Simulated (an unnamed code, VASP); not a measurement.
# Cross-check of BaCd2P2 between VASP and the unnamed code

Aim: how closely do two programs agree when they are given the same cell, functional and k mesh?

Program: the unnamed code. Level of theory: plane waves, with VASP 6.6.1 beside it; single point at LDA. Results are calculated unless marked as measured.

### Step 1. Set-up

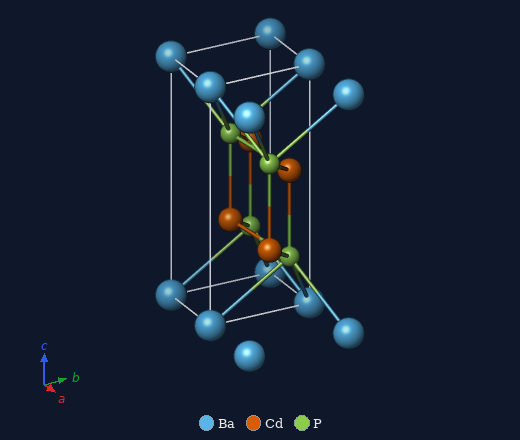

The starting structure, seen slightly off an axis (barium blue, cadmium orange, phosphorus green). 2×1×1 cells are drawn. Bonds to atoms that aren't drawn are left out. Some periodic images of atoms are drawn too.

### Step 2. VASP: single point, LDA

With cell and atoms fixed, the geometry can't cause a difference; cores, projectors, grids and the points listed under the comparison can.

Lines of VASP's logs that name or quote its potential files are left out.

File INCAR:

```
SYSTEM = BaCd2P2
PREC = Accurate
ENCUT = 400
EDIFF = 1E-07
NELM = 100
ISMEAR = 0
SIGMA = 0.01
LREAL = .FALSE.
ALGO = Normal
GGA = CA
NBANDS = 28
LORBIT = 11
LWAVE = .FALSE.
LCHARG = .FALSE.
KPAR = 2
```

File POSCAR:

```
BaCd2P2
1.0
    4.4372007001      0.0000000000      0.0000000000
   -2.2186003501      3.8427285280      0.0000000000
    0.0000000000      0.0000000000      7.6148527900
Ba Cd P
1 2 2
Direct
    0.0000000000      0.0000000000      0.0000000000
    0.3333333333      0.6666666667      0.6303119600
    0.6666666667      0.3333333333      0.3696880400
    0.3333333333      0.6666666667      0.2684285500
    0.6666666667      0.3333333333      0.7315714500
```

File KPOINTS:

```
Automatic mesh
0
Gamma
5 5 3
0 0 0
```

Potentials, in the order of the species: Ba_sv_GW, Cd and P (PBE family, release 64).

On the command line:

```console
mpirun -np 2 vasp_std
```

Numbers of over 12 decimals in the logs are rounded to 6 here.

The program printed:

```text
[banner, memory and clock lines left out]
running    2 mpi-ranks, on    1 nodes
 distrk:  each k-point on    1 cores,    2 groups
 distr:  one band on    1 cores,    1 groups

 POSCAR found type information on POSCAR BaCdP
 POSCAR found :  3 types and       5 ions
|                                                                             |
|               ----> ADVICE to this user running VASP <----                  |
|                                                                             |
|     You enforced a specific xc type in the INCAR file but a different       |
|     [... a line on the potential file left out ...]
|     I HOPE YOU KNOW WHAT YOU ARE DOING!                                     |
|                                                                             |

 LDA part: xc-table for (Slater(with rela. corr.)+CA(PZ))
 , standard interpolation
 POSCAR, INCAR and KPOINTS ok, starting setup
 FFT: planning ... GRIDC
 FFT: planning ... GRID_SOFT
 FFT: planning ... GRID
 WAVECAR not read
 entering main loop
       N       E                     dE             d eps       ncg     rms          rms(c)
DAV:   1     0.372636841245E+03    0.37264E+03   -0.16161E+04   672   0.118E+03
DAV:   2     0.133639238351E+02   -0.35927E+03   -0.35177E+03   832   0.417E+02
DAV:   3    -0.223994915687E+02   -0.35763E+02   -0.34698E+02  1080   0.141E+02
DAV:   4    -0.236833404112E+02   -0.12838E+01   -0.12797E+01  1096   0.266E+01
DAV:   5    -0.236928021019E+02   -0.94617E-02   -0.94533E-02   916   0.173E+00    0.783E+00
DAV:   6    -0.218187226808E+02    0.18741E+01   -0.56700E+00   784   0.198E+01    0.703E+00
DAV:   7    -0.218330511975E+02   -0.14329E-01   -0.14862E+00   912   0.862E+00    0.362E+00
DAV:   8    -0.218160371736E+02    0.17014E-01   -0.92069E-02   792   0.234E+00    0.111E+00
DAV:   9    -0.218098296823E+02    0.62075E-02   -0.20695E-02   880   0.129E+00    0.154E-01
DAV:  10    -0.218100166561E+02   -0.18697E-03   -0.22083E-03   904   0.320E-01    0.110E-01
DAV:  11    -0.218100474513E+02   -0.30795E-04   -0.10553E-04  1016   0.805E-02    0.207E-02
DAV:  12    -0.218100472282E+02    0.22308E-06   -0.12357E-05   840   0.276E-02    0.963E-03
DAV:  13    -0.218100476655E+02   -0.43733E-06   -0.13302E-06   984   0.865E-03    0.391E-03
DAV:  14    -0.218100476911E+02   -0.25633E-07   -0.60236E-08   488   0.189E-03
   1 F= -.21810048E+02 E0= -.21810048E+02  d E =-.392707E-68
```

OUTCAR, selected parts (step 2):

```text
ion  position               nearest neighbor table
   1  0.000  0.000  0.000-
   2  0.333  0.667  0.630-   5 2.68   5 2.68   5 2.68   4 2.76   3 3.24   3 3.24   3 3.24
   3  0.667  0.333  0.370-   4 2.68   4 2.68   4 2.68   5 2.76   2 3.24   2 3.24   2 3.24
   4  0.333  0.667  0.268-   3 2.68   3 2.68   3 2.68   2 2.76
   5  0.667  0.333  0.732-   2 2.68   2 2.68   2 2.68   3 2.76

  LATTYP: Found a hexagonal cell.
 ALAT       =     4.4372007001
 C/A-ratio  =     1.7161389138

 Subroutine GETGRP returns: Found 12 space group operations
 (whereof 12 operations were pure point group operations)

The static configuration has the point symmetry D_3d.

 Found     12 irreducible k-points:

   k-points           NKPTS =     12   k-points in BZ     NKDIM =     12   number of bands    NBANDS=     28

   dimension x,y,z NGX =    30 NGY =   30 NGZ =   50
   dimension x,y,z NGXF=    60 NGYF=   60 NGZF=  100

   ENCUT  =  400.0 eV  29.40 Ry    5.42 a.u.   7.24  7.24 12.42*2*pi/ulx,y,z

   NELECT =      44.0000    total number of electrons

 k-points in reciprocal lattice and weights: Automatic mesh
   0.00000000  0.00000000  0.00000000       0.013
   0.20000000  0.00000000  0.00000000       0.080
   0.40000000  0.00000000  0.00000000       0.080
   0.20000000  0.20000000  0.00000000       0.080
   0.40000000  0.20000000  0.00000000       0.080
   0.00000000  0.00000000  0.33333333       0.027
   0.20000000  0.00000000  0.33333333       0.080
   0.00000000  0.20000000  0.33333333       0.080
   0.40000000  0.00000000  0.33333333       0.080
   0.00000000  0.40000000  0.33333333       0.080
   0.20000000  0.20000000  0.33333333       0.160
   0.40000000  0.20000000  0.33333333       0.160

 average (electrostatic) potential at core
       1 -82.3290       2 -37.7426       3 -37.7426       4 -83.9310       5 -83.9310

 E-fermi :   3.6926

 k-point     1 :       0.0000    0.0000    0.0000
  band No.  band energies     occupation
    ...
     18       2.4923      2.00000
     19       2.4923      2.00000
     20       3.4803      2.00000
     21       3.5706      2.00000
     22       3.5706      2.00000
     23       4.1470      0.00000
     24       4.2603      0.00000
     25       5.5173      0.00000
     26       6.3745      0.00000
     27       6.3745      0.00000
    ...

 k-point     2 :       0.2000    0.0000    0.0000
  band No.  band energies     occupation
    ...
     18       0.9987      2.00000
     19       1.8005      2.00000
     20       2.2560      2.00000
     21       2.9363      2.00000
     22       3.0137      2.00000
     23       5.1030      0.00000
     24       5.2400      0.00000
     25       6.3479      0.00000
     26       6.7922      0.00000
     27       7.0521      0.00000
    ...

 k-point     3 :       0.4000    0.0000    0.0000
  band No.  band energies     occupation
    ...
     18      -0.0825      2.00000
     19       1.4416      2.00000
     20       1.8521      2.00000
     21       2.0811      2.00000
     22       2.4142      2.00000
     23       4.6277      0.00000
     24       6.2566      0.00000
     25       6.7365      0.00000
     26       7.4106      0.00000
     27       8.2085      0.00000
    ...

  Total       -3.5615861     -3.5615861     -3.6141207      0.0000000      0.0000000      0.0000000
  in kB      -43.9484683    -43.9484683    -44.5967231      0.0000000      0.0000000      0.0000000
  external PRESSURE =     -44.1645532 kB  Pullay stress =       0.0000000 kB

  energy-cutoff  :      400.00
  volume of cell :      129.84
      direct lattice vectors                 reciprocal lattice vectors
     4.437200700  0.000000000  0.000000000     0.225367313  0.130115879  0.000000000
    -2.218600350  3.842728528  0.000000000     0.000000000  0.260231758  0.000000000
     0.000000000  0.000000000  7.614852790     0.000000000  0.000000000  0.131322302

 POSITION                                       TOTAL-FORCE (eV/Angst)
 -----------------------------------------------------------------------------------
      0.00000      0.00000      0.00000         0.000000      0.000000      0.000000
     -0.00000      2.56182      4.79973        -0.000000     -0.000000      0.001459
      2.21860      1.28091      2.81512         0.000000      0.000000     -0.001459
     -0.00000      2.56182      2.04404        -0.000000     -0.000000     -0.006835
      2.21860      1.28091      5.57081         0.000000      0.000000      0.006835
 -----------------------------------------------------------------------------------
    total drift:                                0.000000      0.000000      0.000000

  FREE ENERGIE OF THE ION-ELECTRON SYSTEM (eV)
  ---------------------------------------------------
  free  energy   TOTEN  =       -21.8100476911 eV

  energy  without entropy=      -21.8100476911  energy(sigma->0) =      -21.81004769

 total charge
# of ion       s       p       d       f       tot
--------------------------------------------------
    1        1.881   4.486   0.135   0.015   6.516
    2        0.471   0.336   9.513   0.000  10.320
    3        0.471   0.336   9.513   0.000  10.320
    4        1.031   1.428   0.000   0.000   2.459
    5        1.031   1.428   0.000   0.000   2.459
--------------------------------------------------
tot          4.884   8.015  19.162   0.015  32.075

[... 3 further parts left out ...]
```

The run ends at a pressure of -4.42 GPa, with forces up to 0.0068 eV/Å.

### Step 3. The unnamed code: single point, LDA

The unnamed code runs on its default PAW (the set named soft_2) files.

The same cell, functional (in two slightly different forms), mesh and smearing now go to the unnamed code, which takes its cutoff from its data sets.

File input.yaml:

```yaml
crystal:
  lattice:
    - [4.4372007001, 0.0, 0.0]
    - [-2.2186003501, 3.842728528, 0.0]
    - [0.0, 0.0, 7.61485279]
  atoms:
    - { symbol: Ba, position: [0.0, 0.0, 0.0] }
    - { symbol: Cd, position: [0.3333333333, 0.6666666667, 0.63031196] }
    - { symbol: Cd, position: [0.6666666667, 0.3333333333, 0.36968804] }
    - { symbol: P, position: [0.3333333333, 0.6666666667, 0.26842855] }
    - { symbol: P, position: [0.6666666667, 0.3333333333, 0.73157145] }
hamiltonian:
  xc: lda
  pseudopotentials: { kind: paw }
kpoints:
  mp_grid: { grid: [5, 5, 3] }
scf:
  occupations: { method: gaussian, width: 0.01 }
  n_extra_bands: 5
output:
  forces: true
  stress: true
  eigenvalues: true
```

On the command line:

```console
dft run input.yaml --threads 2 --pin off --max-ram 4608MiB --backend cpu --events-out ev --progress --plain --runs-dir out
```

The program printed:

```text
scf.n_extra_bands = 5 over 30 filled bands (N_el = 60.0): the run solves 35 bands
Engine: dft, aarch64-unknown-linux-gnu
Pseudopotentials: kind: paw
Pseudopotential: Ba, paw, valence charge 10, recommended cutoff 420 eV (normal), Ba.paw
Pseudopotential: Cd, paw, valence charge 20, recommended cutoff 420 eV (normal), Cd.paw
Pseudopotential: P, paw, valence charge 5, recommended cutoff 420 eV (normal), P.paw
Functional definition: SPW92
  exchange = slater_x
  correlation = pw_c
Crystal: 5 atoms, lattice volume = 129.841 Å³
Basis set: ecut = 420 eV, 2551 PW (Γ)
Bands: 35, of which v1, the nominal top of the filled ones, is band 30 counted from 1 (29 counted from 0)
Symmetry: 12 space group operations
Space group: P-3m1 (ITA 164), of the structure as read, at distance tolerance 5.1e-5 Å
k-points: 12 of 75
Non-local potential: Ba, projectors of the file, l = 0: 3, l = 1: 2, l = 2: 2, l = 3: 2
Non-local potential: Cd, projectors of the file, l = 0: 3, l = 1: 2, l = 2: 2, l = 3: 1
Non-local potential: P, projectors of the file, l = 0: 2, l = 1: 2, l = 2: 2
PAW form: soft (Blöchl's): semilocal exchange-correlation on the pseudo side does not see the compensation charge
PAW frozen core: Ba, regenerated for the run's functional, and the local potential with it (the file was generated under x = pbe(κ = 0.804, μ = 0.219515), c = pbe(β = 0.066725))
PAW frozen core: Cd, regenerated for the run's functional, and the local potential with it (the file was generated under x = pbe(κ = 0.804, μ = 0.219515), c = pbe(β = 0.066725))
PAW frozen core: P, regenerated for the run's functional, and the local potential with it (the file was generated under x = pbe(κ = 0.804, μ = 0.219515), c = pbe(β = 0.066725))
PAW one-centre angular grid: Ba, 194 points (default); XC on 64 Gauss nodes
PAW one-centre angular grid: Cd, 590 points (default); XC on 64 Gauss nodes
PAW one-centre angular grid: P, 110 points (default); XC on 64 Gauss nodes
Initial density: superposition of atomic densities (neutral atoms: chi_scale 0, normalization atom), corrected by the library's trained network
Initial wavefunctions: pseudopotential atomic-orbital guess
Functional: x = slater, c = lda
SCF iter   1: F=—  HF=-23470.292684 eV  |F-HF|=—  |Δ(HF+E_count)|=         —  Δρ=7.27e-3  dr2=6.96e-2  ethr=1.77e-3  ⟨swp⟩=9.1  Hψ=2073  notcnv=0
preconditioner: auto → Resta (q_TF=auto, 2.399 Å⁻¹)  ε∞=5.4  [insulator: Δε(μ)=0.473 eV  Ē_g=10.051 eV  σ=0.010 eV  W_gap=1.00  n_scr=34 (ndim 8)  ℏωp=21.1 eV  f_vac=0.023  D(μ)=0.00/eV (n_scr^D=0)  ε∞_Penn≈5.4]
SCF iter   2: F=—  HF=-23470.272998 eV  |F-HF|=—  |Δ(HF+E_count)|=   1.97e-2  Δρ=2.99e-3  dr2=1.33e-2  ethr=1.16e-4  ⟨swp⟩=2.2  Hψ=925  notcnv=0  defer=12
SCF iter   3: F=—  HF=-23470.269437 eV  |F-HF|=—  |Δ(HF+E_count)|=   3.56e-3  Δρ=8.72e-4  dr2=8.99e-4  ethr=2.21e-5  ⟨swp⟩=3.0  Hψ=591  notcnv=0  defer=12
SCF iter   4: F=—  HF=-23470.269252 eV  |F-HF|=—  |Δ(HF+E_count)|=   1.85e-4  Δρ=2.34e-4  dr2=8.53e-5  ethr=1.50e-6  ⟨swp⟩=2.1  Hψ=751  notcnv=0  defer=12
SCF iter   5: F=—  HF=-23470.269232 eV  |F-HF|=—  |Δ(HF+E_count)|=   2.00e-5  Δρ=5.64e-5  dr2=5.86e-6  ethr=1.42e-7  ⟨swp⟩=2.3  Hψ=753  notcnv=0  defer=12
SCF iter   6: F=—  HF=-23470.269233 eV  |F-HF|=—  |Δ(HF+E_count)|=   1.30e-6  Δρ=1.39e-5  dr2=7.82e-7  ethr=9.77e-9  ⟨swp⟩=2.3  Hψ=744  notcnv=0  defer=12
SCF iter   7: F=-23470.269233 eV  HF=-23470.269233 eV  |F-HF|=1.10e-8  |Δ(HF+E_count)|=   1.12e-8  Δρ=4.96e-6  dr2=5.68e-8  ethr=1.67e-10  ⟨swp⟩=10.4  Hψ=2491  notcnv=0
SCF 1 converged in 7 iterations: F = -23470.269233 eV  dr2 = 5.68e-8
  greatest PAW one-centre occupation: 1.000 electrons in one spin orbital (limit 2), on the Cd atom at site 2 (counted from 0), in its partial waves of l = 0
SCF converged after 7 iterations
Free energy (F): -23470.269233 eV
Harris-Foulkes:  -23470.269233 eV  (|F-HF|=1.10e-8)
Internal energy: -23470.269233 eV  (E = F + TS)
E sigma→0 (E₀):  -23470.269233 eV
Fermi energy:    9.233466 eV
--- Per-component energies (eV) ---
  E_band       = -991.939168
  E_kinetic    = 1316.943195
  E_local      = -9043.925828  (includes V_loc(G=0)·N_el)
  E_nonlocal   = 210.596262
  E_hartree    = 4180.194685
  E_xc         = -640.198934
  E_vxc        = -700.295841  (∫ρ·V_xc dr)
  E_paw        = -14031.061518  (= ΣΔE_a)
  E_vpaw       = -1135.653533  (= ΣTr[D̂ρ^β])
  E_aug_tail   = 0.000025  (compensation charges beyond the density's cutoff)
  E_ewald      = -5464.867476
  E_core_change = 2.050356  (= ΣΔE_core)
  E_smearing   = -0.000000  (= −TS)
  E_closure    = 0.000000  (closes the sum)
  Σ components = -23470.269233   (vs F -23470.269233, Δ=0.00e0)
--- Forces (eV/Å), atoms counted from 1 ---
  atom   1  Ba    -0.00000000    -0.00000000     0.00000000
  atom   2  Cd    -0.00000000     0.00000000    -0.00316943
  atom   3  Cd     0.00000000    -0.00000000     0.00316943
  atom   4  P     -0.00000000     0.00000000     0.03846566
  atom   5  P      0.00000000    -0.00000000    -0.03846566
  max |Σ_I F_I| component: 2.78e-17 eV/Å
--- Stress (GPa, compression-positive) ---
       -4.429335      -0.000000       0.000000
       -0.000000      -4.429335      -0.000000
        0.000000      -0.000000      -4.466134
  P = ⅓ Tr σ = -4.4416 GPa (-44.416 kbar)
--- Band table (eV; the first three rows and the last of 12) ---
  k-point 0: bands = [... 26 lower, 7.8886, 8.8714, 8.9591, 8.9591, 9.5077, 9.6260, 10.9098, 11.7614, ... 1 higher]
  k-point 1: bands = [... 26 lower, 8.0923, 8.0923, 8.6030, 8.6030, 9.5166, 10.4931, 11.5233, 11.7900, ... 1 higher]
  k-point 2: bands = [... 26 lower, 7.1893, 7.6527, 8.3278, 8.4063, 10.4854, 10.6171, 11.7253, 12.1814, ... 1 higher]
  k-point 11: bands = [... 26 lower, 6.2685, 6.9833, 7.3549, 7.8068, 10.7164, 11.7265, 12.0570, 12.3124, ... 1 higher]
```

Wall time 4 s (2 threads of Arm Neoverse N1, shared host); peak memory 0.38 GiB; 7.5 s of CPU time.

Reading the cycles: dr2 is the Hartree energy of the density residual (eV), the measure of convergence; HF is the Harris–Foulkes estimate of the energy, which meets the free energy F at convergence.

The run ends at a pressure of -4.44 GPa, with forces up to 0.038 eV/Å.

### Step 4. Side by side

Known differences besides the PAW data sets themselves: the two LDA forms differ slightly; the data sets hold 60 valence electrons in the unnamed code (default PAW (the set named soft_2) files) and 44 in VASP; the cutoff is 420 eV in the unnamed code and 400 eV in VASP; the unnamed code makes its cores anew for this functional, VASP keeps those of its PBE data sets. Total energies have different zeros and are not compared.

The two programs side by side:

| quantity | unnamed code | VASP | difference |
| --- | --- | --- | --- |
| gap on the k mesh (eV) | 0.549 | 0.576 | -0.028 |

At this near-relaxed geometry the largest component of a force difference is 45 meV/Å.

### Step 5. What moves the difference

The difference is large enough to ask for its cause, so further runs change the set-up of one program at a time, as the table lists.

| run | r.m.s. force difference (meV/Å) |
| --- | --- |
| as above | 17 |
| cores kept as stored, as VASP does, whose cores stay as stored | 16 |
| unnamed code's all-electron LAPW method | 16 |
| unnamed code's larger PAW set (cutoff 620 eV) | 16 |
| norm-conserving potentials (cutoff 1388 eV) | 15 |

Wall times of the further runs, in the table's order: the unnamed code 3.8 s, the unnamed code 21 s, the unnamed code 8.8 s and the unnamed code 22 s, on 2 threads of Arm Neoverse N1, shared host.

### Step 6. Outcome

```yaml
r_m_s_force_difference_single_point_lda: 17 meV/Å
```

The r.m.s. force difference is 17 meV/Å (single point, LDA), beyond the 12 meV/Å picked in this series as the mark of a large difference. For single point, LDA: no further run halves the r.m.s. force difference; only the unnamed code's side was varied, and the unnamed code's runs with other potentials lie closer to each other than to VASP, which for this quantity points to VASP's side; this was not tested here. The all-electron run, which needs no data set, lies 16 meV/Å from VASP, against 17 for the unnamed code's PAW result. How closely two codes agree says nothing of how well the functional describes the real material.

[Lines on the potential files, build, host, timing and source positions are cut from VASP's logs without a mark.]

[Logs are printed without paths, hosts, clocks, repeated set-up lines and the standing remarks that a program may print on its own settings, such as how far it seeks lower states.]

[Hosts, paths, dates, database ids (printed as entryN), source tags and the programs' standing remarks are cut or masked in the printed files.]
